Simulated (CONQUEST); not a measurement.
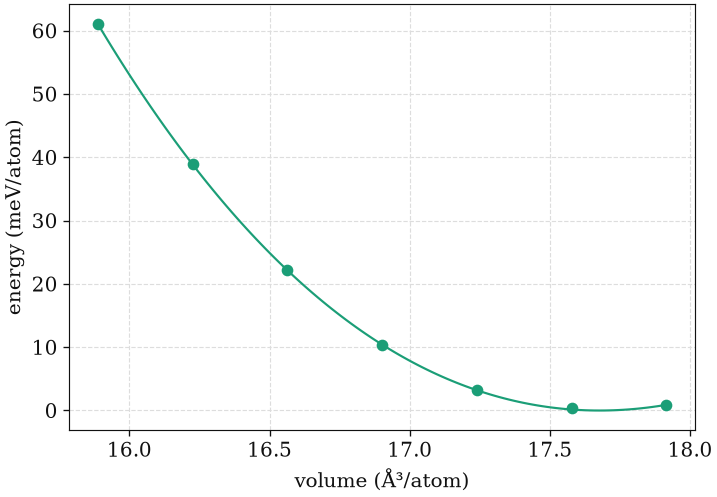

The picture above shows the energy against volume for SrO, space group Fm-3m (No. 225).

Starting cell:
```cif
data_structure
_symmetry_space_group_name_H-M 'P 1'
_symmetry_Int_Tables_number 1
_cell_length_a 3.6293
_cell_length_b 3.6293
_cell_length_c 5.1326
_cell_angle_alpha 90.000
_cell_angle_beta 90.000
_cell_angle_gamma 90.000
_cell_volume 67.61
loop_
_atom_site_label
_atom_site_type_symbol
_atom_site_fract_x
_atom_site_fract_y
_atom_site_fract_z
_atom_site_occupancy
Sr1 Sr 0.00000 0.00000 0.50000 1
Sr2 Sr 0.50000 0.50000 0.00000 1
O1 O 0.00000 0.00000 0.00000 1
O2 O 0.50000 0.50000 0.50000 1
```

How it was computed, with CONQUEST 1.3: DFT in numerical atomic orbitals with pseudopotentials, no spin polarisation; energies at scaled volumes of the given cell, shape and fractions fixed, counted from the fit's minimum, third-order Birch-Murnaghan fit. Level: PBE.

| setting | value |
| --- | --- |
| k mesh | 7×7×5 |
| occupations | Fermi–Dirac |
| smearing width | 0.05 eV |
| potentials | PseudoDojo NC PBE |
| program settings | basis DZP, grid points 40,40,60 |

From this curve and the settings, what does the calculation give for the pressure at the same points?

The pressure falls from 11.71 GPa at volume 15.89 Å³/atom to −0.87 GPa at 17.92 Å³/atom, and changes sign near 17.70 Å³/atom.

| volume (Å³/atom) | pressure (GPa) |
| --- | --- |
| 15.89 | 11.71 |
| 16.23 | 9.23 |
| 16.56 | 6.63 |
| 16.90 | 4.45 |
| 17.24 | 2.39 |
| 17.58 | 0.50 |
| 17.92 | −0.87 |

Run time: the PBE equation of state behind this took 7.8 min of wall time on one thread of AMD EPYC 9B45 (Zen 5). The host was shared, so the time is rough.
